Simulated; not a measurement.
Molecular dynamics, with input and output: CH3ClGaNO (part 1 of 3)

System: CH3ClGaNO, SMILES C=[N][Ga]([OH])[Cl].
Method: RKS PBE/6-31G*.

The geometry comes from this level: PBE0-D4/def2-TZVP.

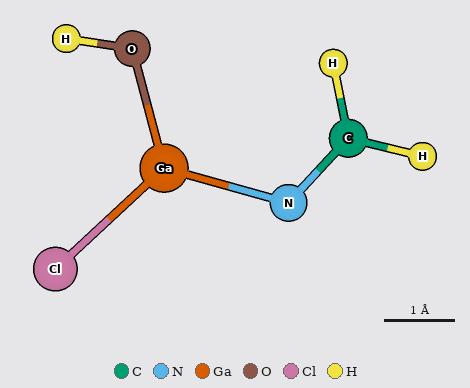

Figure 1. The starting structure (ball-and-stick view, seen on its broad side). Sticks mark near contacts.

Input:
```yaml
crystal:
  periodic: [false, false, false]
  atoms:
    - {symbol: C, position_ang: [-0.296316, 1.452253, 0.938118]}
    - {symbol: N, position_ang: [0.447856, 1.238021, -0.060189]}
    - {symbol: Ga, position_ang: [0.461953, -0.487427, -0.753547]}
    - {symbol: O, position_ang: [-0.561098, -1.756709, -0.041175]}
    - {symbol: Cl, position_ang: [1.689941, -1.007969, -2.414954]}
    - {symbol: H, position_ang: [-0.329269, 2.460933, 1.371864]}
    - {symbol: H, position_ang: [-0.937080, 0.709344, 1.435834]}
    - {symbol: H, position_ang: [-0.475986, -2.608446, -0.475952]}
basis:
  gaussian: {orbitals: "6-31G*"}
hamiltonian: {xc: {name: PBE}}
md: {timestep: 0.5 fs, n_steps: 50, ensemble: nve, temperature: 300, initial_velocities: maxwell_boltzmann, seed: 21}
```

Run as:
```bash
dft run in.yaml --threads 4 --pin off --events-out ev --progress --plain --max-ram 10444MiB
```

The program's output:
```
Functional definition: PBE
  name "PBE"
  cite "Perdew, Burke & Ernzerhof, Phys. Rev. Lett. 77, 3865 (1996) doi:10.1103/PhysRevLett.77.3865"
  parent pbe
  parameter kappa = 0.804
  parameter beta = 0.06672455060314922
  exchange = pbe_x(kappa = kappa, mu = beta*pi^2/3)
  correlation = pbe_c(beta = beta)
1229 factors; their error is unknown
mean field evaluation 1: about -69485.7830 eV, gradient 8.3e1 eV
mean field evaluation 2: about -69399.9791 eV, gradient 2.0e2 eV
mean field evaluation 4: about -69497.7961 eV, gradient 2.3e1 eV
mean field evaluation 8: about -69498.8587 eV, gradient 3.2e-1 eV
mean field evaluation 16: about -69498.8152 eV, gradient 2.6e-4 eV
mean field -69498.81519142 eV, -2554.0343502960 hartree, gradient 7.1e-5 eV, S^2 0.000000; 0 other end points of the search recorded, 0 dependent functions left out
the calculation of the forces begins
reference -69498.81524044 eV, -2554.0343520972 hartree; 36, 36 occupied and 69, 69 virtual orbitals, 1229 factors
md step     0: t =     0.00 fs  T =   300.0 K  F+E_penalty+E_count = -69498.81519142 eV  E_kin = 0.232668 eV  conserved = -69498.58252343 eV  (29 SCF iters)
these checks for a lower state are left out or cut short: starts, cluster_reference, orbital_swaps, neighbouring_geometries, increment
1229 factors; their error is unknown
mean field -69498.79118227 eV, -2554.0334679759 hartree, gradient 7.3e-6 eV, S^2 0.000000; 0 other end points of the search recorded, 0 dependent functions left out
the calculation of the forces begins
reference -69498.79123132 eV, -2554.0334697785 hartree; 36, 36 occupied and 69, 69 virtual orbitals, 1229 factors
md step     1: t =     0.50 fs  T =   269.9 K  F+E_penalty+E_count = -69498.79118227 eV  E_kin = 0.209297 eV  conserved = -69498.58188527 eV  (35 SCF iters)
[... from here on the SCF iterations and repeated set-up lines of each step are left out, up to the last step ...]
md step     2: t =     1.00 fs  T =   234.7 K  F+E_penalty+E_count = -69498.76304164 eV  E_kin = 0.182005 eV  conserved = -69498.58103712 eV  (35 SCF iters)
md step     3: t =     1.50 fs  T =   210.6 K  F+E_penalty+E_count = -69498.74387689 eV  E_kin = 0.163347 eV  conserved = -69498.58052968 eV  (33 SCF iters)
md step     4: t =     2.00 fs  T =   207.2 K  F+E_penalty+E_count = -69498.74140753 eV  E_kin = 0.160684 eV  conserved = -69498.58072322 eV  (34 SCF iters)
md step     5: t =     2.50 fs  T =   220.9 K  F+E_penalty+E_count = -69498.75272967 eV  E_kin = 0.171289 eV  conserved = -69498.58144093 eV  (35 SCF iters)
md step     6: t =     3.00 fs  T =   238.1 K  F+E_penalty+E_count = -69498.76685700 eV  E_kin = 0.184697 eV  conserved = -69498.58216044 eV  (35 SCF iters)
md step     7: t =     3.50 fs  T =   244.9 K  F+E_penalty+E_count = -69498.77239252 eV  E_kin = 0.189907 eV  conserved = -69498.58248515 eV  (34 SCF iters)
md step     8: t =     4.00 fs  T =   233.8 K  F+E_penalty+E_count = -69498.76368364 eV  E_kin = 0.181331 eV  conserved = -69498.58235276 eV  (34 SCF iters)
md step     9: t =     4.50 fs  T =   206.6 K  F+E_penalty+E_count = -69498.74213253 eV  E_kin = 0.160207 eV  conserved = -69498.58192599 eV  (34 SCF iters)
md step    10: t =     5.00 fs  T =   170.9 K  F+E_penalty+E_count = -69498.71395310 eV  E_kin = 0.132540 eV  conserved = -69498.58141329 eV  (34 SCF iters)
md step    11: t =     5.50 fs  T =   136.7 K  F+E_penalty+E_count = -69498.68697666 eV  E_kin = 0.106001 eV  conserved = -69498.58097580 eV  (34 SCF iters)
md step    12: t =     6.00 fs  T =   112.6 K  F+E_penalty+E_count = -69498.66803566 eV  E_kin = 0.087324 eV  conserved = -69498.58071158 eV  (35 SCF iters)
md step    13: t =     6.50 fs  T =   103.9 K  F+E_penalty+E_count = -69498.66128609 eV  E_kin = 0.080614 eV  conserved = -69498.58067218 eV  (35 SCF iters)
md step    14: t =     7.00 fs  T =   111.5 K  F+E_penalty+E_count = -69498.66733179 eV  E_kin = 0.086463 eV  conserved = -69498.58086907 eV  (35 SCF iters)
md step    15: t =     7.50 fs  T =   131.3 K  F+E_penalty+E_count = -69498.68306461 eV  E_kin = 0.101800 eV  conserved = -69498.58126469 eV  (35 SCF iters)
md step    16: t =     8.00 fs  T =   155.5 K  F+E_penalty+E_count = -69498.70235322 eV  E_kin = 0.120602 eV  conserved = -69498.58175092 eV  (32 SCF iters)
md step    17: t =     8.50 fs  T =   175.0 K  F+E_penalty+E_count = -69498.71786725 eV  E_kin = 0.135730 eV  conserved = -69498.58213701 eV  (34 SCF iters)
md step    18: t =     9.00 fs  T =   183.0 K  F+E_penalty+E_count = -69498.72409499 eV  E_kin = 0.141896 eV  conserved = -69498.58219877 eV  (34 SCF iters)
md step    19: t =     9.50 fs  T =   179.0 K  F+E_penalty+E_count = -69498.72066591 eV  E_kin = 0.138837 eV  conserved = -69498.58182874 eV  (34 SCF iters)
md step    20: t =    10.00 fs  T =   170.8 K  F+E_penalty+E_count = -69498.71368939 eV  E_kin = 0.132476 eV  conserved = -69498.58121351 eV  (34 SCF iters)
md step    21: t =    10.50 fs  T =   170.0 K  F+E_penalty+E_count = -69498.71268133 eV  E_kin = 0.131876 eV  conserved = -69498.58080554 eV  (34 SCF iters)
md step    22: t =    11.00 fs  T =   184.2 K  F+E_penalty+E_count = -69498.72382111 eV  E_kin = 0.142866 eV  conserved = -69498.58095503 eV  (33 SCF iters)
md step    23: t =    11.50 fs  T =   210.6 K  F+E_penalty+E_count = -69498.74488471 eV  E_kin = 0.163333 eV  conserved = -69498.58155157 eV  (34 SCF iters)
md step    24: t =    12.00 fs  T =   238.1 K  F+E_penalty+E_count = -69498.76681481 eV  E_kin = 0.184673 eV  conserved = -69498.58214203 eV  (35 SCF iters)
md step    25: t =    12.50 fs  T =   255.2 K  F+E_penalty+E_count = -69498.78031822 eV  E_kin = 0.197952 eV  conserved = -69498.58236602 eV  (34 SCF iters)
md step    26: t =    13.00 fs  T =   256.8 K  F+E_penalty+E_count = -69498.78137338 eV  E_kin = 0.199184 eV  conserved = -69498.58218966 eV  (34 SCF iters)
md step    27: t =    13.50 fs  T =   245.4 K  F+E_penalty+E_count = -69498.77208759 eV  E_kin = 0.190289 eV  conserved = -69498.58179876 eV  (33 SCF iters)
md step    28: t =    14.00 fs  T =   227.9 K  F+E_penalty+E_count = -69498.75811569 eV  E_kin = 0.176713 eV  conserved = -69498.58140265 eV  (33 SCF iters)
md step    29: t =    14.50 fs  T =   211.9 K  F+E_penalty+E_count = -69498.74547998 eV  E_kin = 0.164352 eV  conserved = -69498.58112755 eV  (34 SCF iters)
md step    30: t =    15.00 fs  T =   203.0 K  F+E_penalty+E_count = -69498.73849035 eV  E_kin = 0.157475 eV  conserved = -69498.58101525 eV  (34 SCF iters)
md step    31: t =    15.50 fs  T =   203.6 K  F+E_penalty+E_count = -69498.73893721 eV  E_kin = 0.157874 eV  conserved = -69498.58106310 eV  (35 SCF iters)
md step    32: t =    16.00 fs  T =   212.5 K  F+E_penalty+E_count = -69498.74604340 eV  E_kin = 0.164789 eV  conserved = -69498.58125437 eV  (35 SCF iters)
md step    33: t =    16.50 fs  T =   225.9 K  F+E_penalty+E_count = -69498.75674055 eV  E_kin = 0.175182 eV  conserved = -69498.58155882 eV  (34 SCF iters)
md step    34: t =    17.00 fs  T =   237.7 K  F+E_penalty+E_count = -69498.76624671 eV  E_kin = 0.184338 eV  conserved = -69498.58190918 eV  (34 SCF iters)
md step    35: t =    17.50 fs  T =   241.2 K  F+E_penalty+E_count = -69498.76927367 eV  E_kin = 0.187102 eV  conserved = -69498.58217203 eV  (30 SCF iters)
md step    36: t =    18.00 fs  T =   232.1 K  F+E_penalty+E_count = -69498.76218898 eV  E_kin = 0.180024 eV  conserved = -69498.58216477 eV  (34 SCF iters)
md step    37: t =    18.50 fs  T =   211.4 K  F+E_penalty+E_count = -69498.74575153 eV  E_kin = 0.163987 eV  conserved = -69498.58176424 eV  (34 SCF iters)
md step    38: t =    19.00 fs  T =   187.8 K  F+E_penalty+E_count = -69498.72670432 eV  E_kin = 0.145620 eV  conserved = -69498.58108393 eV  (35 SCF iters)
md step    39: t =    19.50 fs  T =   174.3 K  F+E_penalty+E_count = -69498.71572353 eV  E_kin = 0.135192 eV  conserved = -69498.58053136 eV  (34 SCF iters)
md step    40: t =    20.00 fs  T =   181.4 K  F+E_penalty+E_count = -69498.72120935 eV  E_kin = 0.140669 eV  conserved = -69498.58053988 eV  (34 SCF iters)
md step    41: t =    20.50 fs  T =   208.6 K  F+E_penalty+E_count = -69498.74296953 eV  E_kin = 0.161816 eV  conserved = -69498.58115370 eV  (35 SCF iters)
md step    42: t =    21.00 fs  T =   244.5 K  F+E_penalty+E_count = -69498.77161180 eV  E_kin = 0.189645 eV  conserved = -69498.58196721 eV  (34 SCF iters)
md step    43: t =    21.50 fs  T =   273.3 K  F+E_penalty+E_count = -69498.79447336 eV  E_kin = 0.211971 eV  conserved = -69498.58250251 eV  (33 SCF iters)
md step    44: t =    22.00 fs  T =   284.0 K  F+E_penalty+E_count = -69498.80282330 eV  E_kin = 0.220269 eV  conserved = -69498.58255416 eV  (33 SCF iters)
md step    45: t =    22.50 fs  T =   274.7 K  F+E_penalty+E_count = -69498.79526042 eV  E_kin = 0.213054 eV  conserved = -69498.58220642 eV  (34 SCF iters)
md step    46: t =    23.00 fs  T =   251.5 K  F+E_penalty+E_count = -69498.77672591 eV  E_kin = 0.195057 eV  conserved = -69498.58166898 eV  (33 SCF iters)
md step    47: t =    23.50 fs  T =   224.7 K  F+E_penalty+E_count = -69498.75537615 eV  E_kin = 0.174231 eV  conserved = -69498.58114466 eV  (34 SCF iters)
md step    48: t =    24.00 fs  T =   204.5 K  F+E_penalty+E_count = -69498.73935485 eV  E_kin = 0.158572 eV  conserved = -69498.58078329 eV  (34 SCF iters)
md step    49: t =    24.50 fs  T =   198.1 K  F+E_penalty+E_count = -69498.73432901 eV  E_kin = 0.153653 eV  conserved = -69498.58067552 eV  (34 SCF iters)
these checks for a lower state are left out or cut short: starts, cluster_reference, orbital_swaps, neighbouring_geometries, increment
1229 factors; their error is unknown
mean field -69498.74198301 eV, -2554.0316599362 hartree, gradient 9.9e-6 eV, S^2 0.000000; 0 other end points of the search recorded, 0 dependent functions left out
the calculation of the forces begins
reference -69498.74203180 eV, -2554.0316617293 hartree; 36, 36 occupied and 69, 69 virtual orbitals, 1229 factors
1229 factors; their error is unknown
mean field evaluation 416: about -69494.6031 eV, gradient 4.1e1 eV
mean field -69498.74198301 eV, -2554.0316599362 hartree, gradient 2.0e-5 eV, S^2 0.000000; 1 other end points of the search recorded, 0 dependent functions left out
the calculation of the forces begins
reference -69498.74203180 eV, -2554.0316617293 hartree; 36, 36 occupied and 69, 69 virtual orbitals, 1229 factors
md step    50: t =    25.00 fs  T =   207.8 K  F+E_penalty+E_count = -69498.74198301 eV  E_kin = 0.161131 eV  conserved = -69498.58085169 eV  (32 SCF iters)
```

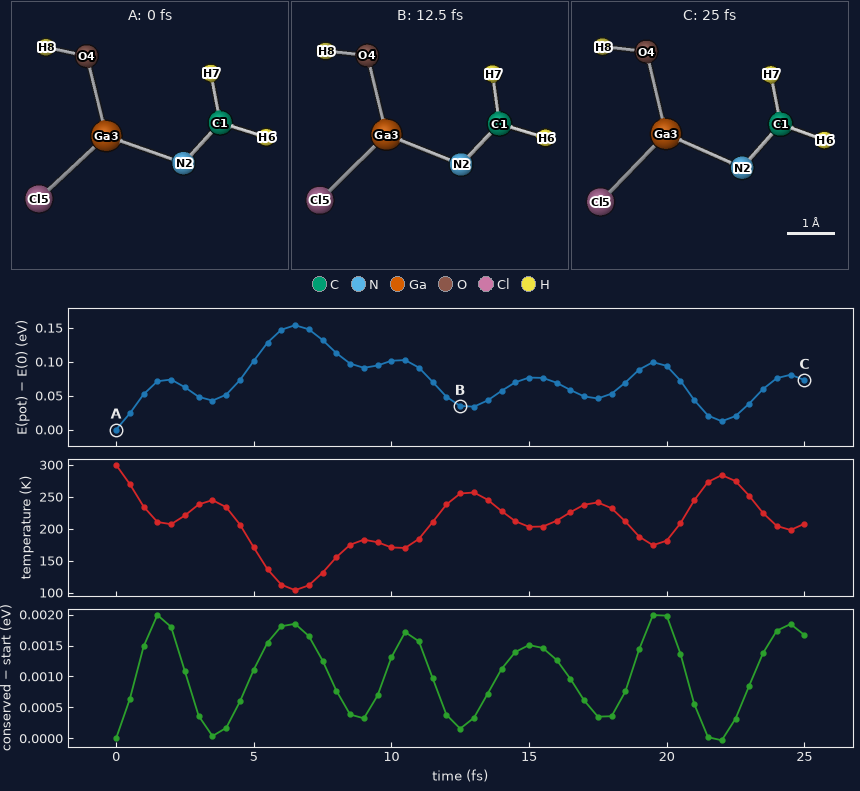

Figure 2. Frames of the molecular dynamics (ball-and-stick, seen at a tilt) above the curves, on which the letters mark them. The trajectory kept here has 51 frames over 25 fs. The temperature starts at 300 K, ranges from 104 to 300 K and averages 226 K over the second half. The potential energy ends 0.073 eV above its first value. The conserved quantity stays within 0.002 eV. After an unweighted best fit of the last frame on the first, the root-mean-square displacement is 0.07 Å.

```
Total energy: -69498.74203180 eV, -2554.0316617293 hartree
Atom 0 at    -0.300077     1.481268     0.875306 Å, force     1.470968    -0.644047    -1.070994 eV/Å
Atom 1 at     0.555173     1.268647    -0.089888 Å, force    -1.124195    -0.175173     0.775938 eV/Å
Atom 2 at     0.437860    -0.515840    -0.735041 Å, force     0.082117    -0.234946    -0.049810 eV/Å
Atom 3 at    -0.617099    -1.809110     0.021341 Å, force     0.540146    -1.250371    -1.219500 eV/Å
Atom 4 at     1.720188    -0.949506    -2.441200 Å, force    -0.124354    -0.130935     0.068223 eV/Å
Atom 5 at    -0.272837     2.467789     1.304633 Å, force    -0.272838     0.926348     0.496490 eV/Å
Atom 6 at    -0.949298     0.737365     1.357820 Å, force    -0.320284    -0.093709     0.014581 eV/Å
Atom 7 at    -0.475027    -2.673655    -0.518852 Å, force    -0.251560     1.602834     0.985072 eV/Å
Dipole moment:    -0.355560    -0.093043     0.345954 e Å
```

Trajectory as extended XYZ (Å, eV, eV/Å), 51 frames, from step=0 to step=50:
```
8
Properties=species:S:1:pos:R:3:forces:R:3 step=0 time_fs=0.0 energy=-69498.81519 temperature=300.0
C    -0.2963    1.4523    0.9381   -0.5854   0.0424   0.7369
N     0.4479    1.2380   -0.0602    0.8556   0.3326  -0.9219
Ga    0.4620   -0.4874   -0.7535    0.0269  -0.0494  -0.0473
O    -0.5611   -1.7567   -0.0412   -0.5138   0.3869   0.7581
Cl    1.6899   -1.0080   -2.4150    0.3140  -0.1023  -0.4132
H    -0.3293    2.4609    1.3719   -0.0156   0.3278   0.1463
H    -0.9371    0.7093    1.4358   -0.2434  -0.1891   0.2262
H    -0.4760   -2.6084   -0.4760    0.1617  -0.7489  -0.4852
8
Properties=species:S:1:pos:R:3:forces:R:3 step=1 time_fs=0.5 energy=-69498.79118 temperature=269.9
C    -0.2954    1.4539    0.9382   -0.4481  -0.2405   0.3662
N     0.4498    1.2339   -0.0627    0.7496   0.5037  -0.7000
Ga    0.4611   -0.4879   -0.7527    0.0702  -0.0659  -0.0952
O    -0.5602   -1.7559   -0.0416   -0.6012   1.0552   1.1233
Cl    1.6903   -1.0066   -2.4151    0.3004  -0.1013  -0.3982
H    -0.3364    2.4558    1.3671    0.0137   0.5589   0.2321
H    -0.9363    0.7088    1.4250   -0.3042  -0.2391   0.3104
H    -0.4758   -2.5944   -0.4708    0.2196  -1.4709  -0.8385
8
Properties=species:S:1:pos:R:3:forces:R:3 step=2 time_fs=1.0 energy=-69498.76304 temperature=234.7
C    -0.2945    1.4555    0.9384   -0.3167  -0.5119   0.0134
N     0.4519    1.2298   -0.0653    0.6316   0.6799  -0.4620
Ga    0.4602   -0.4883   -0.7519    0.1150  -0.0846  -0.1460
O    -0.5593   -1.7550   -0.0418   -0.6762   1.5509   1.4067
Cl    1.6908   -1.0053   -2.4154    0.2870  -0.1004  -0.3834
H    -0.3434    2.4520    1.3629    0.0401   0.7521   0.3024
H    -0.9363    0.7077    1.4149   -0.3443  -0.2654   0.3772
H    -0.4750   -2.5839   -0.4677    0.2634  -2.0205  -1.1082
8
Properties=species:S:1:pos:R:3:forces:R:3 step=3 time_fs=1.5 energy=-69498.74388 temperature=210.6
C    -0.2937    1.4570    0.9387   -0.2013  -0.7498  -0.3019
N     0.4542    1.2259   -0.0681    0.5061   0.8579  -0.2152
Ga    0.4593   -0.4887   -0.7511    0.1622  -0.1053  -0.2005
O    -0.5586   -1.7539   -0.0418   -0.7269   1.7377   1.5403
Cl    1.6912   -1.0040   -2.4156    0.2740  -0.0996  -0.3692
H    -0.3504    2.4500    1.3594    0.0651   0.8833   0.3475
H    -0.9371    0.7060    1.4057   -0.3595  -0.2629   0.4240
H    -0.4737   -2.5783   -0.4672    0.2803  -2.2613  -1.2250
8
Properties=species:S:1:pos:R:3:forces:R:3 step=4 time_fs=2.0 energy=-69498.74141 temperature=207.2
C    -0.2930    1.4584    0.9388   -0.1096  -0.9350  -0.5654
N     0.4565    1.2221   -0.0708    0.3772   1.0343   0.0338
Ga    0.4584   -0.4892   -0.7503    0.2118  -0.1274  -0.2589
O    -0.5580   -1.7524   -0.0415   -0.7463   1.5499   1.4894
Cl    1.6917   -1.0027   -2.4159    0.2616  -0.0987  -0.3556
H    -0.3572    2.4501    1.3567    0.0905   0.9343   0.3604
H    -0.9388    0.7037    1.3975   -0.3483  -0.2299   0.4499
H    -0.4717   -2.5780   -0.4697    0.2631  -2.1274  -1.1538
```

Timing: the run behind this (8 atoms in its input) needed 23 s on 4 threads of AMD EPYC 9R45. The host was shared, so the time is rough. The program was a development build.
